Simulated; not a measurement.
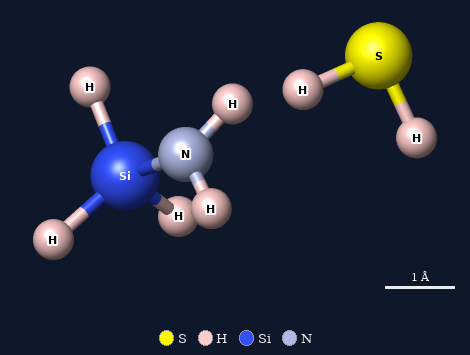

Fig. 1: The structure as given in the input (ball-and-stick view, seen at a tilt).

**Geometry relaxation of SiNH$_{7}$S (part 1 of 2)**

The run: geometry relaxation of SiNH$_{7}$S, SMILES S.[SiH3]N. Method and program: RKS PBE-D4/def2-SVP.

Output
```
Functional definition: PBE
  name "PBE"
  cite "Perdew, Burke & Ernzerhof, Phys. Rev. Lett. 77, 3865 (1996) doi:10.1103/PhysRevLett.77.3865"
  parent pbe
  parameter kappa = 0.804
  parameter beta = 0.06672455060314922
  exchange = pbe_x(kappa = kappa, mu = beta*pi^2/3)
  correlation = pbe_c(beta = beta)
979 factors; their error is unknown
mean field evaluation 1: about -20291.5836 eV, gradient 6.0e1 eV
mean field evaluation 2: about -20265.1055 eV, gradient 1.1e2 eV
mean field evaluation 4: about -20299.0507 eV, gradient 4.7e0 eV
mean field evaluation 8: about -20299.1180 eV, gradient 5.0e-2 eV
mean field evaluation 16: about -20299.0544 eV, gradient 1.4e-5 eV
mean field -20299.05439327 eV, -745.9764897596 hartree, gradient 1.4e-5 eV, S^2 0.000000; 0 other end points of the search recorded, 0 dependent functions left out
the calculation of the forces begins
reference -20299.05443146 eV, -745.9764911629 hartree; 22, 22 occupied and 63, 63 virtual orbitals, 979 factors
relax step   1: F+E_penalty+E_count = -20299.18645602 eV  Δ(F+E_penalty+E_count) = +0.000e0 eV  max|allowed force component| = 1.126e0 eV/Å  Δτ_max = 0.0000 Å  (25 SCF iters, accepted)
these checks for a lower state are left out or cut short: starts, cluster_reference, orbital_swaps, neighbouring_geometries, increment
979 factors; their error is unknown
mean field -20299.17490347 eV, -745.9809184276 hartree, gradient 1.1e-5 eV, S^2 0.000000; 0 other end points of the search recorded, 0 dependent functions left out
[... from here on the field's lines of each further geometry are left out, up to the last ...]
relax step   2: F+E_penalty+E_count = -20299.31301386 eV  Δ(F+E_penalty+E_count) = -1.266e-1 eV  max|allowed force component| = 2.212e-1 eV/Å  Δτ_max = 0.1942 Å  (26 SCF iters, accepted)
relax step   3: F+E_penalty+E_count = -20299.32062928 eV  Δ(F+E_penalty+E_count) = -7.615e-3 eV  max|allowed force component| = 2.358e-1 eV/Å  Δτ_max = 0.1831 Å  (26 SCF iters, accepted)
relax step   4: F+E_penalty+E_count = -20299.33186845 eV  Δ(F+E_penalty+E_count) = -1.124e-2 eV  max|allowed force component| = 1.267e-1 eV/Å  Δτ_max = 0.1132 Å  (26 SCF iters, accepted)
relax step   5: F+E_penalty+E_count = -20299.33896045 eV  Δ(F+E_penalty+E_count) = -7.092e-3 eV  max|allowed force component| = 1.137e-1 eV/Å  Δτ_max = 0.1652 Å  (26 SCF iters, accepted)
relax step   6: F+E_penalty+E_count = -20299.34411930 eV  Δ(F+E_penalty+E_count) = -5.159e-3 eV  max|allowed force component| = 1.162e-1 eV/Å  Δτ_max = 0.0756 Å  (26 SCF iters, accepted)
relax step   7: F+E_penalty+E_count = -20299.35136808 eV  Δ(F+E_penalty+E_count) = -7.249e-3 eV  max|allowed force component| = 1.751e-1 eV/Å  Δτ_max = 0.1605 Å  (25 SCF iters, accepted)
relax step   8: F+E_penalty+E_count = -20299.35585350 eV  Δ(F+E_penalty+E_count) = -4.485e-3 eV  max|allowed force component| = 2.537e-1 eV/Å  Δτ_max = 0.0900 Å  (26 SCF iters, accepted)
relax step   9: F+E_penalty+E_count = -20299.36159918 eV  Δ(F+E_penalty+E_count) = -5.746e-3 eV  max|allowed force component| = 3.365e-1 eV/Å  Δτ_max = 0.1288 Å  (27 SCF iters, accepted)
relax step  10: F+E_penalty+E_count = -20299.36824367 eV  Δ(F+E_penalty+E_count) = -6.644e-3 eV  max|allowed force component| = 2.563e-1 eV/Å  Δτ_max = 0.1047 Å  (26 SCF iters, accepted)
relax step  11: F+E_penalty+E_count = -20299.37253903 eV  Δ(F+E_penalty+E_count) = -4.295e-3 eV  max|allowed force component| = 3.509e-1 eV/Å  Δτ_max = 0.1915 Å  (26 SCF iters, accepted)
relax step  12: F+E_penalty+E_count = -20299.38177317 eV  Δ(F+E_penalty+E_count) = -9.234e-3 eV  max|allowed force component| = 2.111e-1 eV/Å  Δτ_max = 0.0877 Å  (26 SCF iters, accepted)
relax step  13: F+E_penalty+E_count = -20299.39049239 eV  Δ(F+E_penalty+E_count) = -8.719e-3 eV  max|allowed force component| = 1.625e-1 eV/Å  Δτ_max = 0.1777 Å  (27 SCF iters, accepted)
relax step  14: F+E_penalty+E_count = -20299.39541213 eV  Δ(F+E_penalty+E_count) = -4.920e-3 eV  max|allowed force component| = 4.033e-1 eV/Å  Δτ_max = 0.1948 Å  (27 SCF iters, accepted)
relax step  15: F+E_penalty+E_count = -20299.40476360 eV  Δ(F+E_penalty+E_count) = -9.351e-3 eV  max|allowed force component| = 2.226e-1 eV/Å  Δτ_max = 0.1115 Å  (26 SCF iters, accepted)
relax step  16: F+E_penalty+E_count = -20299.41295146 eV  Δ(F+E_penalty+E_count) = -8.188e-3 eV  max|allowed force component| = 1.653e-1 eV/Å  Δτ_max = 0.1179 Å  (27 SCF iters, accepted)
relax step  17: F+E_penalty+E_count = -20299.41933718 eV  Δ(F+E_penalty+E_count) = -6.386e-3 eV  max|allowed force component| = 2.671e-1 eV/Å  Δτ_max = 0.1458 Å  (27 SCF iters, accepted)
relax step  18: F+E_penalty+E_count = -20299.42558680 eV  Δ(F+E_penalty+E_count) = -6.250e-3 eV  max|allowed force component| = 1.717e-1 eV/Å  Δτ_max = 0.0770 Å  (26 SCF iters, accepted)
relax step  19: F+E_penalty+E_count = -20299.43133256 eV  Δ(F+E_penalty+E_count) = -5.746e-3 eV  max|allowed force component| = 1.150e-1 eV/Å  Δτ_max = 0.1453 Å  (26 SCF iters, accepted)
relax step  20: F+E_penalty+E_count = -20299.43510730 eV  Δ(F+E_penalty+E_count) = -3.775e-3 eV  max|allowed force component| = 1.781e-1 eV/Å  Δτ_max = 0.1154 Å  (26 SCF iters, accepted)
relax step  21: F+E_penalty+E_count = -20299.43820945 eV  Δ(F+E_penalty+E_count) = -3.102e-3 eV  max|allowed force component| = 1.541e-1 eV/Å  Δτ_max = 0.0670 Å  (27 SCF iters, accepted)
relax step  22: F+E_penalty+E_count = -20299.44264442 eV  Δ(F+E_penalty+E_count) = -4.435e-3 eV  max|allowed force component| = 9.866e-2 eV/Å  Δτ_max = 0.1406 Å  (26 SCF iters, accepted)
relax step  23: F+E_penalty+E_count = -20299.44464237 eV  Δ(F+E_penalty+E_count) = -1.998e-3 eV  max|allowed force component| = 2.585e-1 eV/Å  Δτ_max = 0.1923 Å  (27 SCF iters, accepted)
relax step  24: F+E_penalty+E_count = -20299.44832160 eV  Δ(F+E_penalty+E_count) = -3.679e-3 eV  max|allowed force component| = 1.769e-1 eV/Å  Δτ_max = 0.0709 Å  (27 SCF iters, accepted)
relax step  25: F+E_penalty+E_count = -20299.44300265 eV  Δ(F+E_penalty+E_count) = +5.319e-3 eV  max|allowed force component| = 1.977e-1 eV/Å  Δτ_max = 0.1460 Å  (26 SCF iters, rejected (line search))
relax step  26: F+E_penalty+E_count = -20299.45102759 eV  Δ(F+E_penalty+E_count) = -2.706e-3 eV  max|allowed force component| = 6.059e-2 eV/Å  Δτ_max = 0.0722 Å  (27 SCF iters, accepted)
relax step  27: F+E_penalty+E_count = -20299.45337685 eV  Δ(F+E_penalty+E_count) = -2.349e-3 eV  max|allowed force component| = 8.186e-2 eV/Å  Δτ_max = 0.0975 Å  (27 SCF iters, accepted)
relax step  28: F+E_penalty+E_count = -20299.45597556 eV  Δ(F+E_penalty+E_count) = -2.599e-3 eV  max|allowed force component| = 1.788e-1 eV/Å  Δτ_max = 0.1489 Å  (26 SCF iters, accepted)
relax step  29: F+E_penalty+E_count = -20299.45717509 eV  Δ(F+E_penalty+E_count) = -1.200e-3 eV  max|allowed force component| = 2.629e-1 eV/Å  Δτ_max = 0.1442 Å  (25 SCF iters, accepted)
relax step  30: F+E_penalty+E_count = -20299.46119316 eV  Δ(F+E_penalty+E_count) = -4.018e-3 eV  max|allowed force component| = 7.625e-2 eV/Å  Δτ_max = 0.0491 Å  (26 SCF iters, accepted)
relax step  31: F+E_penalty+E_count = -20299.46366052 eV  Δ(F+E_penalty+E_count) = -2.467e-3 eV  max|allowed force component| = 1.129e-2 eV/Å  Δτ_max = 0.0902 Å  (26 SCF iters, accepted)
relax step  32: F+E_penalty+E_count = -20299.46607560 eV  Δ(F+E_penalty+E_count) = -2.415e-3 eV  max|allowed force component| = 1.234e-1 eV/Å  Δτ_max = 0.1953 Å  (27 SCF iters, accepted)
relax step  33: F+E_penalty+E_count = -20299.46703891 eV  Δ(F+E_penalty+E_count) = -9.633e-4 eV  max|allowed force component| = 7.778e-2 eV/Å  Δτ_max = 0.0688 Å  (27 SCF iters, accepted)
relax step  34: F+E_penalty+E_count = -20299.46794727 eV  Δ(F+E_penalty+E_count) = -9.084e-4 eV  max|allowed force component| = 4.163e-2 eV/Å  Δτ_max = 0.0523 Å  (27 SCF iters, accepted)
relax step  35: F+E_penalty+E_count = -20299.46829748 eV  Δ(F+E_penalty+E_count) = -3.502e-4 eV  max|allowed force component| = 2.661e-2 eV/Å  Δτ_max = 0.0377 Å  (27 SCF iters, accepted)
the calculation of the forces begins
reference -20299.30538432 eV, -745.9857135105 hartree; 22, 22 occupied and 63, 63 virtual orbitals, 979 factors
relax step  36: F+E_penalty+E_count = -20299.46849428 eV  Δ(F+E_penalty+E_count) = -1.968e-4 eV  max|allowed force component| = 2.205e-2 eV/Å  Δτ_max = 0.0471 Å  (27 SCF iters, accepted)
```

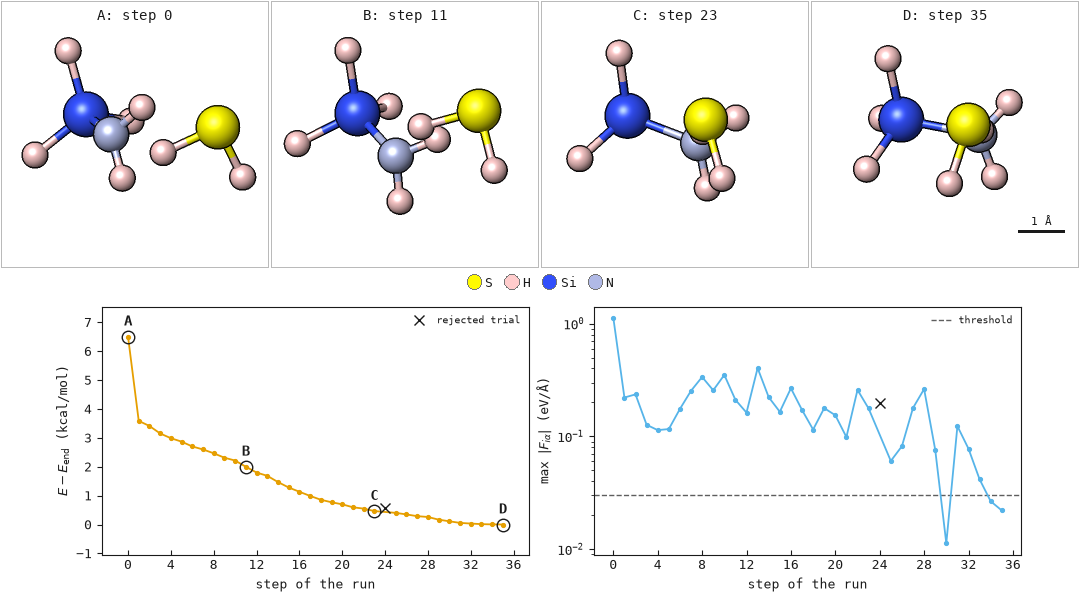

Fig. 2: Frames of the relaxation (ball-and-stick view, seen at a tilt) above the curves, on which the letters mark them (the first geometry is step 0 here and step 1 in the log).

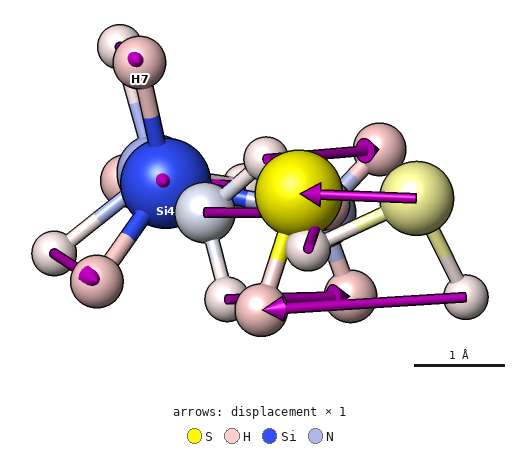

Fig. 3: Start (faint) and end (solid) with the displacements as pink arrows, at true length (ball-and-stick view, seen at a tilt). The two geometries are laid on each other by the best rigid fit. The energy falls by 6.50 kcal/mol in 35 geometry steps. The largest force component goes from 1.1 to 0.022 eV/Å. The line search rejected the trial step at point 24 (counted from 0) and went back. H3 moves most after the best rigid fit: 2.34 Å. Largest moves by element: H 2.34 Å, N 1.41 Å, S 1.31 Å, Si 0.75 Å. Among the contacts that change: S1–H2 1.331 → 1.384 Å, Si4–N5 1.726 → 1.768 Å, Si4–H8 1.472 → 1.512 Å, Si4–H6 1.461 → 1.501 Å. Among the angles that change: N5–Si4–H6 104.8° → 107.0°. (Atoms are counted from 1 in the order of the input.)

```
979 factors; their error is unknown
mean field -20299.30534852 eV, -745.9857121947 hartree, gradient 1.6e-5 eV, S^2 0.000000; 1 other end points of the search recorded, 0 dependent functions left out
the calculation of the forces begins
reference -20299.30538432 eV, -745.9857135105 hartree; 22, 22 occupied and 63, 63 virtual orbitals, 979 factors
Total energy: -20299.46853008 eV, -745.9917090066 hartree
Atom 0 at     0.502292     1.069506    -2.484530 Å, force     0.012604    -0.011831     0.002478 eV/Å
Atom 1 at    -0.109677     0.235891    -1.565225 Å, force     0.001649     0.000449    -0.003400 eV/Å
Atom 2 at     1.637423     0.318381    -2.465180 Å, force    -0.014405     0.009407     0.000405 eV/Å
Atom 3 at     0.070775     0.182203     1.329541 Å, force    -0.003993    -0.002216    -0.005656 eV/Å
Atom 4 at    -0.771938    -0.757514     0.092003 Å, force     0.022054    -0.006248     0.012802 eV/Å
Atom 5 at     1.541552     0.035349     1.067483 Å, force    -0.001077     0.001513    -0.001789 eV/Å
Atom 6 at    -0.374894     1.607404     1.190034 Å, force    -0.000858    -0.000664     0.000239 eV/Å
Atom 7 at    -0.193573    -0.256451     2.751777 Å, force     0.000377    -0.001055     0.002011 eV/Å
Atom 8 at    -1.795087    -0.690040     0.079347 Å, force    -0.013971     0.005697    -0.002892 eV/Å
Atom 9 at    -0.506774    -1.744627     0.004650 Å, force    -0.002381     0.004948    -0.004200 eV/Å
Dipole moment:    -0.182135    -0.515881     0.353860 e Å
```

Trajectory as extended XYZ (Å, eV, eV/Å), 36 frames, from step=1 to step=36
```
10
Properties=species:S:1:pos:R:3:forces:R:3 step=1 energy=-20299.18646
S    -0.1104    0.6538   -3.2680   -0.3829   1.1263  -0.2274
H     1.0283    0.2486   -2.7099    0.6936  -0.2481   0.3395
H    -0.5681   -0.5889   -3.3590   -0.2982  -0.8636  -0.0490
Si   -0.1652    0.0088    2.0054    0.1105  -0.1087  -0.6357
N     0.3231   -0.0422    0.3503    0.4293   0.1761   0.0642
H     0.8183   -0.8117    2.7092    0.4480  -0.4044   0.6282
H    -0.1113    1.4199    2.3740   -0.0184   0.7640   0.4287
H    -1.5124   -0.5200    2.2734   -0.7057  -0.2299   0.3441
H    -0.1305    0.5814   -0.2998   -0.3430   0.4160  -0.5680
H     0.4283   -0.9496   -0.0757    0.0669  -0.6276  -0.3247
10
Properties=species:S:1:pos:R:3:forces:R:3 step=2 energy=-20299.31301
S    -0.1512    0.6814   -3.0801    0.0802   0.0578  -0.0293
H     1.0831    0.2542   -2.6906   -0.0181   0.0671   0.0091
H    -0.5434   -0.5959   -3.3204   -0.0667  -0.0812  -0.0136
Si   -0.1532    0.0169    1.9470   -0.0291  -0.0863  -0.0858
N     0.3128   -0.0613    0.2719    0.1748   0.0689   0.1435
H     0.8201   -0.7986    2.7345    0.1438  -0.0884   0.1175
H    -0.1064    1.4447    2.3754    0.0286   0.2212   0.0643
H    -1.5218   -0.5001    2.2987   -0.1921  -0.0564   0.0603
H    -0.1658    0.5460   -0.3962   -0.1059   0.0515  -0.1922
H     0.4257   -0.9871   -0.1404   -0.0153  -0.1542  -0.0739
10
Properties=species:S:1:pos:R:3:forces:R:3 step=3 energy=-20299.32063
S    -0.1481    0.7377   -3.2544    0.0960  -0.2358   0.1054
H     1.0808    0.3510   -2.7930   -0.1414   0.0681  -0.0438
H    -0.5464   -0.5660   -3.3792    0.0468   0.1735   0.0124
Si   -0.1587    0.0250    1.9885   -0.0177  -0.0807   0.0822
N     0.3220   -0.1289    0.3172   -0.0011   0.0665  -0.1457
H     0.8174   -0.7731    2.8134   -0.0079   0.0166  -0.0059
H    -0.0957    1.4753    2.3868    0.0095  -0.0087  -0.0561
H    -1.5428   -0.4756    2.3586    0.0068   0.0275  -0.0063
H    -0.1673    0.4345   -0.3908    0.0220  -0.0443   0.0137
H     0.4390   -1.0798   -0.0473   -0.0131   0.0172   0.0441
10
Properties=species:S:1:pos:R:3:forces:R:3 step=4 energy=-20299.33187
S    -0.1580    0.7471   -3.1421    0.0298  -0.1267   0.0287
H     1.0764    0.3707   -2.6977   -0.0699   0.0356  -0.0126
H    -0.5421   -0.5552   -3.2932    0.0371   0.1083   0.0120
Si   -0.1566    0.0284    1.9459   -0.0039  -0.0380   0.0563
N     0.3224   -0.1497    0.2754    0.0078   0.0200  -0.0792
H     0.8220   -0.7562    2.7824   -0.0271   0.0191  -0.0132
H    -0.0881    1.4869    2.3168    0.0027  -0.0284  -0.0443
H    -1.5442   -0.4592    2.3246    0.0277   0.0222  -0.0049
H    -0.1750    0.3947   -0.4422    0.0118  -0.0287   0.0139
H     0.4433   -1.1074   -0.0701   -0.0159   0.0167   0.0434
10
Properties=species:S:1:pos:R:3:forces:R:3 step=5 energy=-20299.33896
S    -0.1806    0.8008   -3.0269   -0.0552   0.0162  -0.0517
H     1.0505    0.4578   -2.5597    0.0256  -0.0046   0.0178
H    -0.5332   -0.5058   -3.1823    0.0261   0.0130  -0.0081
Si   -0.1510    0.0399    1.8882    0.0104   0.0229  -0.0269
N     0.3334   -0.2359    0.2279   -0.0172  -0.0930  -0.0422
H     0.8187   -0.7034    2.7730   -0.0276   0.0377  -0.0288
H    -0.0772    1.5218    2.1663    0.0074  -0.0856  -0.0300
H    -1.5428   -0.4148    2.2914    0.0307   0.0166  -0.0136
H    -0.1709    0.2568   -0.5251    0.0211  -0.0167   0.1137
H     0.4531   -1.2172   -0.0528   -0.0211   0.0935   0.0700
10
Properties=species:S:1:pos:R:3:forces:R:3 step=6 energy=-20299.34412
S    -0.1902    0.8355   -3.0452   -0.0396   0.0260  -0.0077
H     1.0342    0.5157   -2.5443    0.0213  -0.0045   0.0165
H    -0.5127   -0.4768   -3.2075    0.0200  -0.0132  -0.0172
Si   -0.1474    0.0415    1.8883    0.0127   0.0585  -0.0623
N     0.3326   -0.2887    0.2357   -0.0187  -0.1162  -0.0502
H     0.8236   -0.6695    2.7963   -0.0244   0.0209  -0.0265
H    -0.0681    1.5314    2.1109    0.0053  -0.0701  -0.0148
H    -1.5404   -0.3919    2.3066    0.0233   0.0019  -0.0049
H    -0.1739    0.1830   -0.5289    0.0154  -0.0004   0.1138
H     0.4426   -1.2801   -0.0121   -0.0153   0.0971   0.0533
10
Properties=species:S:1:pos:R:3:forces:R:3 step=7 energy=-20299.35137
S    -0.2192    0.9006   -3.0220    0.0217  -0.1619   0.0248
H     0.9964    0.6432   -2.4559   -0.0718   0.0004  -0.0241
H    -0.4279   -0.4265   -3.2804    0.0576   0.1541   0.0159
Si   -0.1337    0.0522    1.8722    0.0381   0.0494  -0.1610
N     0.3129   -0.4026    0.2342   -0.0080  -0.1723   0.0815
H     0.8462   -0.5936    2.8171   -0.0035   0.0107  -0.0323
H    -0.0374    1.5549    1.9776   -0.0091  -0.0921  -0.0068
H    -1.5187   -0.3460    2.3443    0.0069   0.0165  -0.0031
H    -0.2046    0.0319   -0.5433   -0.0167   0.0202   0.0696
H     0.3862   -1.4140    0.0560   -0.0151   0.1751   0.0355
10
Properties=species:S:1:pos:R:3:forces:R:3 step=8 energy=-20299.35585
S    -0.2303    0.9208   -2.9882    0.0249  -0.2537  -0.0127
H     0.9735    0.6929   -2.3844   -0.0782  -0.0048  -0.0259
H    -0.3613   -0.4035   -3.3233    0.0590   0.2519   0.0540
Si   -0.1235    0.0562    1.8594    0.0344   0.0507  -0.1988
N     0.2904   -0.4494    0.2258   -0.0109  -0.1527   0.1361
H     0.8758   -0.5593    2.8039   -0.0130   0.0066  -0.0276
H    -0.0248    1.5615    1.9131   -0.0031  -0.0909  -0.0010
H    -1.5023   -0.3208    2.3659    0.0169   0.0063   0.0057
H    -0.2455   -0.0319   -0.5482   -0.0200   0.0194   0.0478
H     0.3482   -1.4663    0.0760   -0.0101   0.1674   0.0224
10
Properties=species:S:1:pos:R:3:forces:R:3 step=9 energy=-20299.36160
S    -0.2393    0.9251   -2.9491    0.0715  -0.3255  -0.0602
H     0.9288    0.7216   -2.2671   -0.1076  -0.0080  -0.0508
H    -0.2648   -0.3805   -3.3839    0.0415   0.3365   0.1153
Si   -0.1115    0.0664    1.8397    0.0352  -0.0080  -0.1600
N     0.2580   -0.4847    0.2090   -0.0454  -0.0676   0.1343
H     0.9117   -0.5297    2.7713   -0.0100   0.0149  -0.0276
H    -0.0066    1.5716    1.8544   -0.0087  -0.0854  -0.0079
H    -1.4749   -0.2997    2.3966    0.0286   0.0236  -0.0139
H    -0.3065   -0.0853   -0.5554   -0.0010  -0.0096   0.0549
H     0.3052   -1.5046    0.0843   -0.0042   0.1290   0.0158
10
Properties=species:S:1:pos:R:3:forces:R:3 step=10 energy=-20299.36824
S    -0.2359    0.9276   -2.9422    0.1265  -0.2534  -0.0208
H     0.8823    0.7273   -2.1767   -0.1364   0.0010  -0.0766
H    -0.1783   -0.3522   -3.4356    0.0141   0.2563   0.1067
Si   -0.0990    0.0710    1.8305   -0.0050   0.0101  -0.1370
N     0.2249   -0.5067    0.2002   -0.0641  -0.0319   0.0756
H     0.9506   -0.5080    2.7435   -0.0224   0.0123  -0.0293
H     0.0011    1.5751    1.8150    0.0077  -0.0600  -0.0037
H    -1.4520   -0.2777    2.4233    0.0447   0.0023  -0.0028
H    -0.3726   -0.1290   -0.5514    0.0354  -0.0307   0.0828
H     0.2791   -1.5275    0.0933   -0.0006   0.0939   0.0050
10
Properties=species:S:1:pos:R:3:forces:R:3 step=11 energy=-20299.37254
S    -0.2041    0.9481   -2.9305    0.3386  -0.2098   0.2196
H     0.8000    0.7196   -2.0039   -0.3509   0.0250  -0.3202
H    -0.0567   -0.3013   -3.4728    0.0178   0.1843   0.1103
Si   -0.0867    0.0888    1.7986    0.0070  -0.0571  -0.0337
N     0.1681   -0.5437    0.1764   -0.1549   0.0387  -0.0537
H     1.0049   -0.4620    2.6789   -0.0091   0.0150  -0.0374
H     0.0164    1.5894    1.7348   -0.0243  -0.0350  -0.0088
H    -1.4042   -0.2595    2.4692    0.0499   0.0415  -0.0409
H    -0.4829   -0.2140   -0.5568    0.1188  -0.0608   0.1661
H     0.2454   -1.5655    0.1061    0.0072   0.0583  -0.0013
10
Properties=species:S:1:pos:R:3:forces:R:3 step=12 energy=-20299.38177
S    -0.1811    0.9542   -2.9149    0.2111  -0.1628   0.1096
H     0.7529    0.6810   -1.9407   -0.1902   0.0404  -0.1726
H     0.0077   -0.2735   -3.4863   -0.0148   0.1296   0.0628
Si   -0.0756    0.0900    1.7900   -0.0366   0.0203  -0.0489
N     0.1386   -0.5477    0.1651   -0.0852  -0.0040  -0.0067
H     1.0435   -0.4463    2.6429   -0.0215   0.0099  -0.0268
H     0.0027    1.5903    1.7094    0.0164  -0.0126  -0.0026
H    -1.3819   -0.2459    2.4832    0.0448  -0.0142  -0.0017
H    -0.5401   -0.2344   -0.5463    0.0691  -0.0387   0.0992
H     0.2334   -1.5676    0.0977    0.0069   0.0321  -0.0124
```

The run behind this (10 atoms in its input) took 38 s of wall time on 4 threads of Intel Xeon Platinum 8259CL. Launch command: `dft run in.yaml --threads 4 --pin off --events-out ev --progress --plain --max-ram 9574MiB`. The host was shared, and the program was a development build.
